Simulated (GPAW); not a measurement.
# Quasiparticle gap of KCl (Pm-3m) in GPAW

Aim: the G0W0 gap of KCl (Pm-3m) on LDA, step by step.

Main program and level: GPAW 26.7.0; LDA and many-body steps on it, plane waves.

## (1) Starting point

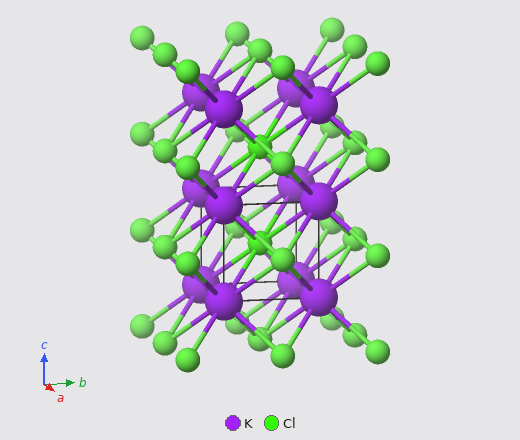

The cell as given, slightly off an axis (potassium purple, chlorine green). 1×1×2 cells are drawn. Some periodic images of atoms are drawn too.

The cell and positions are those that the Materials Project relaxed with its own functionals (PBE, PBE+U or r2SCAN), kept fixed. This is not the form that KCl usually takes at ambient conditions.

## (2) Ground state

This step: GPAW 26.7.0; DFT, LDA, plane waves, PAW.

The ground-state density comes first.

File run.py:

```python
import json
import numpy as np
from gpaw.mpi import world
from ase import Atoms
from gpaw import GPAW, PW, FermiDirac

atoms = Atoms(['K', 'Cl'],
    cell=[[3.8391960000, 0.0000000000, 0.0000000000],
      [0.0000000000, 3.8391960000, 0.0000000000],
      [0.0000000000, 0.0000000000, 3.8391960000]],
    scaled_positions=[[0.0000000000, 0.0000000000, 0.0000000000],
      [0.5000000000, 0.5000000000, 0.5000000000]],
    pbc=(True, True, True))
calc = GPAW(mode=PW(450),
    xc='LDA',
    kpts={'size': (6, 6, 6), 'gamma': True},
    occupations=FermiDirac(0.001),
    nbands=-7,
    convergence={'density': 1e-6, 'bands': -3},
    maxiter=100,
    txt='gs.txt')
atoms.calc = calc
res = {'energy': atoms.get_potential_energy()}
kpts = calc.get_ibz_k_points()
res['kpts'] = kpts
res['eigenvalues'] = [calc.get_eigenvalues(kpt=k) for k in range(len(kpts))]
res['n_electrons'] = calc.get_number_of_electrons()
calc.write('gs.gpw')

if world.rank == 0:
    with open('result.json', 'w') as f:
        json.dump(res, f, default=lambda x: x.tolist())
```

Started as:

```
$ mpirun -n 4 gpaw python run.py
```

Numbers of over 12 decimals in the logs are rounded to 6 here.

Log:

```text
__  _  _
 | _ |_)|_||  |
 |__||  | ||/\| - 26.7.0

Input parameters:
  mode=PW(ecut=450.000000),
  convergence={'density': 1e-06, 'bands': -3},
  kpts=MonkhorstPack(size=(6, 6, 6), gamma=True),
  maxiter=100,
  nbands=-7,
  occupations=Occupations(name='fermi-dirac', width=0.001, fixmagmom=False),
  xc=XC(name='LDA')
  [... matrices ...]
Diagonalizing LCAO Hamiltonian
Converting LCAO to pw mode
   .--------.
  /|        |
 * |        |
 | |        |
 | |  Cl    |
 | .--------.
 |/        /
 K--------*

Atoms  # Å, Bohr magnetons
|   | symbol |        x |        y |        z |    initial magnetic moments |
| 0 |      K | 0.000000 | 0.000000 | 0.000000 | ( 0.0000,  0.0000,  0.0000) |
| 1 |     Cl | 1.919598 | 1.919598 | 1.919598 | ( 0.0000,  0.0000,  0.0000) |

Unit cell  # Å
| periodic |        x |        y |        z |  lengths |    angles |
|      yes | 3.839196 | 0.000000 | 0.000000 | 3.839196 | 90.000000 |
|      yes | 0.000000 | 3.839196 | 0.000000 | 3.839196 | 90.000000 |
|      yes | 0.000000 | 0.000000 | 3.839196 | 3.839196 | 90.000000 |

Number of symmetries: 48
Symmetry operations  # r_c * U_cc + t_c -> r_c
|    | kind |            matrix            |
|  0 |  E   |  1, 0, 0,  0, 1, 0,  0, 0, 1 |
|  1 |  σ   |  1, 0, 0,  0, 1, 0,  0, 0,-1 |
|  2 |  σ   |  1, 0, 0,  0, 0, 1,  0, 1, 0 |
|  3 |  C4  |  1, 0, 0,  0, 0, 1,  0,-1, 0 |
|  4 |  C4  |  1, 0, 0,  0, 0,-1,  0, 1, 0 |
|  5 |  σ   |  1, 0, 0,  0, 0,-1,  0,-1, 0 |
|  6 |  σ   |  1, 0, 0,  0,-1, 0,  0, 0, 1 |
|  7 |  C2  |  1, 0, 0,  0,-1, 0,  0, 0,-1 |
|  8 |  σ   |  0, 1, 0,  1, 0, 0,  0, 0, 1 |
|  9 |  C2  |  0, 1, 0,  1, 0, 0,  0, 0,-1 |
| 10 |  C3  |  0, 1, 0,  0, 0, 1,  1, 0, 0 |
| 11 |  S6  |  0, 1, 0,  0, 0, 1, -1, 0, 0 |
| 12 |  S6  |  0, 1, 0,  0, 0,-1,  1, 0, 0 |
| 13 |  C3  |  0, 1, 0,  0, 0,-1, -1, 0, 0 |
| 14 |  C4  |  0, 1, 0, -1, 0, 0,  0, 0, 1 |
| 15 |  S4  |  0, 1, 0, -1, 0, 0,  0, 0,-1 |
| 16 |  C3  |  0, 0, 1,  1, 0, 0,  0, 1, 0 |
| 17 |  S6  |  0, 0, 1,  1, 0, 0,  0,-1, 0 |
| 18 |  σ   |  0, 0, 1,  0, 1, 0,  1, 0, 0 |
| 19 |  C4  |  0, 0, 1,  0, 1, 0, -1, 0, 0 |
| 20 |  C2  |  0, 0, 1,  0,-1, 0,  1, 0, 0 |
| 21 |  S4  |  0, 0, 1,  0,-1, 0, -1, 0, 0 |
| 22 |  S6  |  0, 0, 1, -1, 0, 0,  0, 1, 0 |
| 23 |  C3  |  0, 0, 1, -1, 0, 0,  0,-1, 0 |
| 24 |  S6  |  0, 0,-1,  1, 0, 0,  0, 1, 0 |
| 25 |  C3  |  0, 0,-1,  1, 0, 0,  0,-1, 0 |
| 26 |  C4  |  0, 0,-1,  0, 1, 0,  1, 0, 0 |
| 27 |  σ   |  0, 0,-1,  0, 1, 0, -1, 0, 0 |
| 28 |  S4  |  0, 0,-1,  0,-1, 0,  1, 0, 0 |
| 29 |  C2  |  0, 0,-1,  0,-1, 0, -1, 0, 0 |
| 30 |  C3  |  0, 0,-1, -1, 0, 0,  0, 1, 0 |
| 31 |  S6  |  0, 0,-1, -1, 0, 0,  0,-1, 0 |
| 32 |  C4  |  0,-1, 0,  1, 0, 0,  0, 0, 1 |
| 33 |  S4  |  0,-1, 0,  1, 0, 0,  0, 0,-1 |
| 34 |  S6  |  0,-1, 0,  0, 0, 1,  1, 0, 0 |
| 35 |  C3  |  0,-1, 0,  0, 0, 1, -1, 0, 0 |
| 36 |  C3  |  0,-1, 0,  0, 0,-1,  1, 0, 0 |
| 37 |  S6  |  0,-1, 0,  0, 0,-1, -1, 0, 0 |
| 38 |  σ   |  0,-1, 0, -1, 0, 0,  0, 0, 1 |
| 39 |  C2  |  0,-1, 0, -1, 0, 0,  0, 0,-1 |
| 40 |  σ   | -1, 0, 0,  0, 1, 0,  0, 0, 1 |
| 41 |  C2  | -1, 0, 0,  0, 1, 0,  0, 0,-1 |
| 42 |  C2  | -1, 0, 0,  0, 0, 1,  0, 1, 0 |
| 43 |  S4  | -1, 0, 0,  0, 0, 1,  0,-1, 0 |
| 44 |  S4  | -1, 0, 0,  0, 0,-1,  0, 1, 0 |
| 45 |  C2  | -1, 0, 0,  0, 0,-1,  0,-1, 0 |
| 46 |  C2  | -1, 0, 0,  0,-1, 0,  0, 0, 1 |
| 47 |  i   | -1, 0, 0,  0,-1, 0,  0, 0,-1 |

BZ-sampling:
  Number of BZ points: 216
  Number of IBZ points: 20

  Monkhorst-Pack size: [6, 6, 6]
  Monkhorst-Pack shift: [0.083333, 0.083333, 0.083333]

K-points  # in reciprocal-cell coordinates
|     |                                coordinates |     weight |
|   0 | (  0.00000000,   0.00000000,   0.00000000) | 0.00462963 |
|   1 | (  0.16666667,   0.00000000,   0.00000000) | 0.02777778 |
|   2 | (  0.16666667,   0.16666667,   0.00000000) | 0.05555556 |
|   3 | (  0.16666667,   0.16666667,   0.16666667) | 0.03703704 |
|   4 | (  0.33333333,   0.00000000,   0.00000000) | 0.02777778 |
|   5 | (  0.33333333,   0.16666667,   0.00000000) | 0.11111111 |
|   6 | (  0.33333333,   0.16666667,   0.16666667) | 0.11111111 |
|   7 | (  0.33333333,   0.33333333,   0.00000000) | 0.05555556 |
|   8 | (  0.33333333,   0.33333333,   0.16666667) | 0.11111111 |
|   9 | (  0.33333333,   0.33333333,   0.33333333) | 0.03703704 |
| ... |                                            |            |
|  19 | (  0.50000000,   0.50000000,   0.50000000) | 0.00462963 |

Plane wave coefficients: 1253
Cutoff: 450.000000 eV

Spin-components: 1 (collinear spins)
Bands:           15
Projectors:      10
Spin-degeneracy: 2
Datatype:        complex128

  Storage: CPU
  Wave functions: 5_937_600 bytes (1_484_400 per core)
  Projectors: 8_312_640 bytes (2_078_160 per core)
  [... matrices ...]
Parallelization:
  kpt:    4
  domain: 1
  band:   1

Density:
  Valence electrons: 16.0
  Components: 1
  Grid points: [20 20 20]
  Charge: 0.0  # |e|

Potential:
  Grid points: [20 20 20]

species:
  K:
    name:    Potassium
    Z:       19.0
    valence: 9
    core:    10
    charge:  0.0  # [|e|]
    compensation charges:
      type: gauss
      rc: 0.35  # [Å]
      lmax: 2
    cutoffs:
      filter: 1.91  # [Å]
      core: 1.27  # [Å]
    projectors
    | kind |    occ | energy [eV] | rcut [Å] |
    |   3s |  2.000 |     -35.177 |    1.122 |
    |   4s |  1.000 |      -2.428 |    1.122 |
    |   3p |  6.000 |     -18.839 |    1.106 |
    |    p |        |       8.373 |    1.106 |
    |    d |        |       0.000 |    0.937 |

    Using partial waves for K as LCAO basis

  Cl:
    name:    Chlorine
    Z:       17.0
    valence: 7
    core:    10
    charge:  0.0  # [|e|]
    compensation charges:
      type: gauss
      rc: 0.25  # [Å]
      lmax: 2
    cutoffs:
      filter: 1.40  # [Å]
      core: 1.49  # [Å]
    projectors
    | kind |    occ | energy [eV] | rcut [Å] |
    |   3s |  2.000 |     -20.688 |    0.794 |
    |   3p |  5.000 |      -8.701 |    0.794 |
    |    s |        |       6.523 |    0.794 |
    |    p |        |      18.511 |    0.794 |
    |    d |        |       0.000 |    0.794 |

    Using partial waves for Cl as LCAO basis

Reference energy: -28859.799619  # eV

eigensolver:
  PPCG
  Converge bands: -3
  niter=2

density mixing:
  MSR1-Mixer
  Pratt-step length: 0.05
  Maximum mixing coefficient: 0.75
  Old densities: 10
  SVD Regularization: 0.005
  Good broyden scale: 1.0
  Trust region scale: 1.0
  Backstep threshold: 4.0
  History deletion threshold: 6.0
  Fourier metric: weight=20.0, sigma=0.015

occupation numbers:
  Fermi-Dirac:
    width: 0.0010  # eV

poisson solver:
  ecut: 3600.000000  # eV

xc functional:
  name: None

Initialization done in: 1.097 s

convergence criteria:
- Maximum integral of absolute [dens]ity change: 1e-06 electrons / valence electron
- Maximum [total energy] change in last 3 cyles: 0.0005 eV / valence electron
- Maximum integral of absolute [eigenst]ate change: 4e-08 eV^2 / valence electron
maximum number of iterations: 100

SCF iterations
|iter     |     time |      energy | eigst |  dens |
|iter:   1|  |   -7.679964 | +1.57 |       |
|iter:   2|  |   -7.635710 | +0.60 | -1.33 |
|iter:   3|  |   -7.431646 | -0.06 | -1.37 |
|iter:   4|  |   -7.424667 | -1.06 | -1.73 |
|iter:   5|  |   -7.424024c| -1.58 | -2.15 |
|iter:   6|  |   -7.424035c| -2.17 | -2.78 |
|iter:   7|  |   -7.424036c| -2.95 | -3.54 |
|iter:   8|  |   -7.424036c| -3.72 | -4.19 |
|iter:   9|  |   -7.424036c| -4.51 | -5.47 |
|iter:  10|  |   -7.424036c| -5.18 | -5.86 |
|iter:  11|  |   -7.424036c| -5.74 | -7.31c|
|iter:  12|  |   -7.424036c| -6.44 | -7.82c|
|iter:  13|  |   -7.424036c| -7.10 | -8.69c|
|iter:  14|  |   -7.424036c| -7.73c| -9.34c|

Converged in 14 steps
SCF loop duration: 1.875 s (0.134 s/step)
Energy contributions relative to reference atoms: (reference = -28859.799619)
  [... matrices ...]
Energy contributions:
  Kinetic:          -0.365517
  Coulomb:           0.425488
  Zero:             -0.641936
  External:          0.000000
  Xc:               -6.842071
  Entropy:          -0.000000
  Spinorbit:         0.000000
  ----------------------------
  Free energy:      -7.424036
  Extrapolated:     -7.424036

dipole moment: (-13.949095, -13.949095, -13.949095)  # |e|*Ang

Fermi level: 2.390
Eigenvalues  # (at kpt = [0.000, 0.000, 0.000])
| band index |      eig [eV] | occ [0-2] |
|          0 |       -27.132 |     2.000 |
|          1 |       -11.933 |     2.000 |
|          2 |       -10.745 |     2.000 |
|          3 |       -10.745 |     2.000 |
|          4 |       -10.745 |     2.000 |
|          5 |         0.358 |     2.000 |
|          6 |         0.358 |     2.000 |
|          7 |         0.358 |     2.000 |
|          8 |         4.939 |     0.000 |
|          9 |         6.811 |     0.000 |
|         10 |         6.811 |     0.000 |
|         11 |        10.938 |     0.000 |
|         12 |        10.938 |     0.000 |
|         13 |        10.938 |     0.000 |
|         14 |        13.822 |     0.000 |

Gap: 4.368 eV
Transition (v -> c):
  (s=0, k=16, n=7, [0.50, 0.50, 0.00]) -> (s=0, k=0, n=8, [0.00, 0.00, 0.00])
Direct/indirect transitions are different
Direct gap: 4.581 eV
Transition at: (s=0, k=0, n=7, [0.00, 0.00, 0.00])
# Writing to gs.gpw (mode='')
  [... matrices ...]
```

Run time: 4.9 s. Hardware: 4 MPI ranks of Arm Neoverse V1, shared host; peak memory 0.58 GiB; 19 s of CPU time.

This step gave:

```
total energy               : -7.424 eV
gap                        : 4.368 eV
k of the valence top       : 0.5, 0.5, 0
k of the conduction bottom : 0, 0, 0
least direct gap           : 4.581 eV
```

The gap is indirect, with the least direct gap 0.21 eV higher.

## (3) Bands along the symmetry lines

The cheap functional maps the bands first; the places of the edges decide which points the dearer methods must see.

File run.py:

```python
import json
import numpy as np
from gpaw.mpi import world
from gpaw import GPAW

path = [[0.000000, 0.000000, 0.000000],
    [0.000000, 0.062500, 0.000000],
    [0.000000, 0.125000, 0.000000],
    [0.000000, 0.187500, 0.000000],
    [0.000000, 0.250000, 0.000000],
    [0.000000, 0.312500, 0.000000],
    [0.000000, 0.375000, 0.000000],
    [0.000000, 0.437500, 0.000000],
    [0.000000, 0.500000, 0.000000],
    [0.062500, 0.500000, 0.000000],
    [0.125000, 0.500000, 0.000000],
    [0.187500, 0.500000, 0.000000],
    [0.250000, 0.500000, 0.000000],
    [0.312500, 0.500000, 0.000000],
    [0.375000, 0.500000, 0.000000],
    [0.437500, 0.500000, 0.000000],
    [0.500000, 0.500000, 0.000000],
    [0.437500, 0.437500, 0.000000],
    [0.375000, 0.375000, 0.000000],
    [0.312500, 0.312500, 0.000000],
    [0.250000, 0.250000, 0.000000],
    [0.187500, 0.187500, 0.000000],
    [0.125000, 0.125000, 0.000000],
    [0.062500, 0.062500, 0.000000],
    [0.000000, 0.000000, 0.000000],
    [0.062500, 0.062500, 0.062500],
    [0.125000, 0.125000, 0.125000],
    [0.187500, 0.187500, 0.187500],
    [0.250000, 0.250000, 0.250000],
    [0.312500, 0.312500, 0.312500],
    [0.375000, 0.375000, 0.375000],
    [0.437500, 0.437500, 0.437500],
    [0.500000, 0.500000, 0.500000],
    [0.437500, 0.500000, 0.437500],
    [0.375000, 0.500000, 0.375000],
    [0.312500, 0.500000, 0.312500],
    [0.250000, 0.500000, 0.250000],
    [0.187500, 0.500000, 0.187500],
    [0.125000, 0.500000, 0.125000],
    [0.062500, 0.500000, 0.062500],
    [0.000000, 0.500000, 0.000000],
    [0.500000, 0.500000, 0.500000],
    [0.500000, 0.500000, 0.437500],
    [0.500000, 0.500000, 0.375000],
    [0.500000, 0.500000, 0.312500],
    [0.500000, 0.500000, 0.250000],
    [0.500000, 0.500000, 0.187500],
    [0.500000, 0.500000, 0.125000],
    [0.500000, 0.500000, 0.062500],
    [0.500000, 0.500000, 0.000000]]
calc = GPAW('gs.gpw').fixed_density(kpts=path,
    symmetry='off',
    nbands=18,
    convergence={'bands': 14},
    txt='bands.txt')
res = {}
kpts = calc.get_ibz_k_points()
res['kpts'] = kpts
res['eigenvalues'] = [calc.get_eigenvalues(kpt=k) for k in range(len(kpts))]
res['n_electrons'] = calc.get_number_of_electrons()

if world.rank == 0:
    with open('result.json', 'w') as f:
        json.dump(res, f, default=lambda x: x.tolist())
```

Started as:

```
$ mpirun -n 4 gpaw python run.py
```

Log:

```text
Diagonalizing LCAO Hamiltonian
Converting LCAO to pw mode
convergence criteria:
- Maximum integral of absolute [eigenst]ate change: 4e-08 eV^2 / valence electron
maximum number of iterations: 100

SCF iterations
|iter     |     time |      energy | eigst |  dens |
|iter:   1|  |             | +2.20 |       |
|iter:   2|  |             | +1.12 |       |
|iter:   3|  |             | +0.10 |       |
[...]
|iter:   9|  |             | -6.13 |       |
|iter:  10|  |             | -7.15 |       |
|iter:  11|  |             | -7.90c|       |
SCF steps: 11
  __  _  _
 | _ |_)|_||  |
 |__||  | ||/\| - 26.7.0

Input parameters:
  mode=PW(ecut=450.000000),
  convergence={'bands': 14},
  gpts=array([20, 20, 20]),
  kpts=KPoints(kpts=array([[0.    , 0.    , 0.    ],
         [0.    , 0.0625, 0.    ],
         [0.    , 0.125 , 0.    ],
         [0.    , 0.1875, 0.    ],
         [0.    , 0.25  , 0.    ],
         [0.    , 0.3125, 0.    ],
         [0.    , 0.375 , 0.    ],
         [0.    , 0.4375, 0.    ],
[...]
[0.0625, 0.5   , 0.    ],
[...]
[0.1875, 0.5   , 0.    ],
[...]
[0.3125, 0.5   , 0.    ],
[...]
[0.4375, 0.5   , 0.    ],
[...]
[0.4375, 0.4375, 0.    ],
[...]
[0.3125, 0.3125, 0.    ],
[...]
[0.1875, 0.1875, 0.    ],
[...]
[0.0625, 0.0625, 0.    ],
[...]
[0.0625, 0.0625, 0.0625],
[...]
[0.1875, 0.1875, 0.1875],
[...]
[0.3125, 0.3125, 0.3125],
[...]
[0.4375, 0.4375, 0.4375],
[...]
[0.4375, 0.5   , 0.4375],
[...]
[0.3125, 0.5   , 0.3125],
[...]
[0.1875, 0.5   , 0.1875],
[...]
[0.0625, 0.5   , 0.0625],
[...]
[0.5   , 0.5   , 0.4375],
[...]
[0.5   , 0.5   , 0.3125],
         [0.5   , 0.5   , 0.25  ],
         [0.5   , 0.5   , 0.1875],
         [0.5   , 0.5   , 0.125 ],
         [0.5   , 0.5   , 0.0625],
         [0.5   , 0.5   , 0.    ]])),
  maxiter=100,
  nbands=18,
  occupations=Occupations(name='fermi-dirac', width=0.001, fixmagmom=False),
  parallel={},
  symmetry=Symmetry(point_group=False, time_reversal=False),
  xc=XC(name='LDA')
  [... matrices ...]
timing:  # [seconds]
  Total: 0.028  # ━━━━━━━━━━━━━━━━━━━━━━━━━━━━━━━━━━━━━━━━━━━━━━━━━━━━━━━━━━━
```

Run time: 6.5 s. Hardware: 4 MPI ranks; peak memory 0.62 GiB.

Numbers from this step:

| Item | Value |
| --- | --- |
| gap | 4.368 eV |
| k of the valence top | 0.5, 0.5, 0 |
| k of the conduction bottom | 0, 0, 0 |
| least direct gap | 4.581 eV |

The gap is 4.368 eV, as in the run before at this level.

Electronic bands along the path, in eV, zero at the top of the highest filled band; v1 is the highest filled band, c1 the lowest empty one:

| point | v4 | v3 | v2 | v1 | c1 | c2 | c3 | c4 |
| --- | --- | --- | --- | --- | --- | --- | --- | --- |
| Γ | -11.32 | -0.21 | -0.21 | -0.21 | 4.37 | 6.24 | 6.24 | 10.37 |
| X | -11.17 | -1.85 | -0.22 | -0.22 | 7.29 | 7.59 | 7.90 | 9.78 |
| M | -11.26 | -1.24 | -1.24 | 0.00 | 5.81 | 6.97 | 8.66 | 8.66 |
| Γ | -11.32 | -0.21 | -0.21 | -0.21 | 4.37 | 6.24 | 6.24 | 10.37 |
| R | -11.50 | -1.36 | -1.36 | -1.36 | 8.39 | 8.39 | 8.39 | 9.61 |
| X | -11.17 | -1.85 | -0.22 | -0.22 | 7.29 | 7.59 | 7.90 | 9.78 |
| jump to R | -11.50 | -1.36 | -1.36 | -1.36 | 8.39 | 8.39 | 8.39 | 9.61 |
| M | -11.26 | -1.24 | -1.24 | 0.00 | 5.81 | 6.97 | 8.66 | 8.66 |

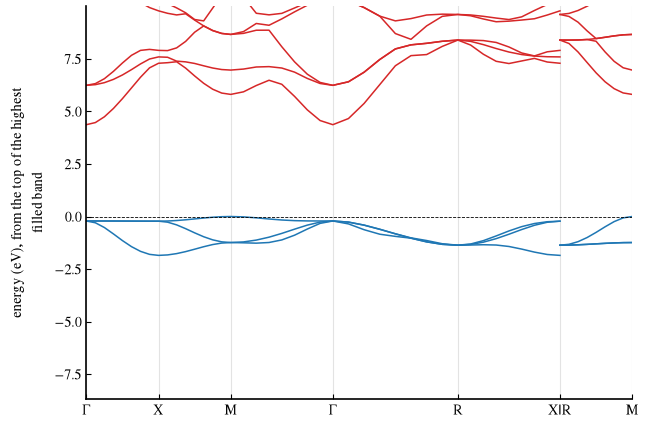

Electronic bands along the path; lines of filled and empty bands in two colours.

## (4) Empty states on the mesh, 4×4×4 mesh, 373 bands

The sums over transitions need many empty states on a uniform mesh; this step solves for them.

File run.py:

```python
import json
import numpy as np
from gpaw.mpi import world
from gpaw import GPAW

calc = GPAW('gs.gpw').fixed_density(kpts={'size': (4, 4, 4), 'gamma': True},
    parallel={'domain': 1, 'band': 1},
    txt='nscf.txt')
calc.diagonalize_full_hamiltonian(nbands=373)
calc.write('full.gpw', mode='all')
res = {}
kpts = calc.get_ibz_k_points()
res['kpts'] = kpts
res['eigenvalues'] = [calc.get_eigenvalues(kpt=k) for k in range(len(kpts))]
res['n_electrons'] = calc.get_number_of_electrons()

if world.rank == 0:
    with open('result.json', 'w') as f:
        json.dump(res, f, default=lambda x: x.tolist())
```

Started as:

```
$ mpirun -n 4 gpaw python run.py
```

Log:

```text
Diagonalizing LCAO Hamiltonian
Converting LCAO to pw mode
convergence criteria:
- Maximum integral of absolute [eigenst]ate change: 4e-08 eV^2 / valence electron
maximum number of iterations: 100

SCF iterations
|iter     |     time |      energy | eigst |  dens |
|iter:   1|  |             | +1.56 |       |
|iter:   2|  |             | +0.68 |       |
|iter:   3|  |             | -0.01 |       |
[...]
|iter:  12|  |             | -6.64 |       |
|iter:  13|  |             | -7.26 |       |
|iter:  14|  |             | -7.54c|       |
SCF steps: 14
  __  _  _
 | _ |_)|_||  |
 |__||  | ||/\| - 26.7.0

Input parameters:
  mode=PW(ecut=450.000000),
  convergence={'density': 1e-06, 'bands': -3},
  gpts=array([20, 20, 20]),
  kpts=MonkhorstPack(size=(4, 4, 4), gamma=True),
  maxiter=100,
  nbands=15,
  occupations=Occupations(name='fermi-dirac', width=0.001, fixmagmom=False),
  parallel={'domain': 1, 'band': 1},
  xc=XC(name='LDA')
Matrix size: 1245x1245
# Writing to full.gpw (mode='all')
  [... matrices ...]

timing:  # [seconds]
  Total: 7.166  # ━━━━━━━━━━━━━━━━━━━━━━━━━━━━━━━━━━━━━━━━━━━━━━━━━━━━━━━━━━━
```

It took 11 s on 4 MPI ranks; peak memory 1.1 GiB.

This step gave:

```
gap                                                           : 4.368 eV
k of the valence top                                          : 0.5, 0.5, 0
k of the conduction bottom                                    : 0, 0, 0
least direct gap                                              : 4.581 eV
k points computed                                             : 10
lowest point of the top converged band, above the valence top : 192.6978 eV
```

On this mesh the gap is 4.368 eV.

(Continued in part 2 of 2.)

[Paths, hosts, dates, memory and timing lines, banners, echoed tables and standing remarks are left out of the program output.]

[Logs are printed without paths, hosts, clocks, repeated set-up lines and the standing remarks that a program may print on its own settings, such as how far it seeks lower states.]

[Runs of the session that timed out or met a known fault of the program may be left out.]

[Hosts, paths, dates, database ids (printed as entryN), source tags and the programs' standing remarks are cut or masked in the printed files.]
